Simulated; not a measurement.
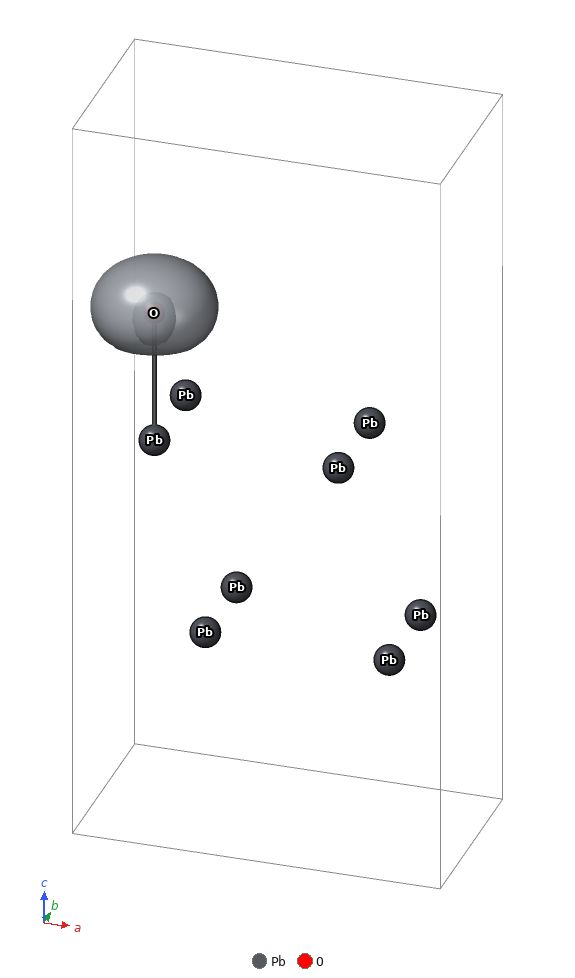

*Pb8O (slab). Isosurface of the ELF at 0.7 (grey), seen at an oblique angle. Only the valence region is drawn (cores and ρ < 0.01 e/Å³ removed). Sticks mark near contacts.*

A point of a scan over the structure, not its minimum; not relaxed (largest force 0.4 eV/Å).

These are results of DFT PBE, scalar-relativistic, plane waves, PAW, not measurements.

Question: Where are the electrons localised?

Answer: The ELF exceeds this value in one region wrapped around O (its valence shell), counted in one cell of 9 atoms. Counts are for one cell; the picture repeats the cell along the surface.

Values along the shortest contacts:
Pb–O (1.99 Å): the ELF peaks at about 0.70 in the valence shell of O, 0.6 Å from its nucleus, and is about 0.25 at the midpoint.

Question: Metal or insulator at this level of theory?

Answer: It is metallic or semimetallic at this level of theory: no gap opens.

The PBE relaxation behind this (9 atoms in its input) took 23 s (wall time) on 4 threads of Intel Xeon 6975P-C (Granite Rapids), with a peak memory of 1.6 GiB. The host was shared, so the time is rough. The program was a development build.
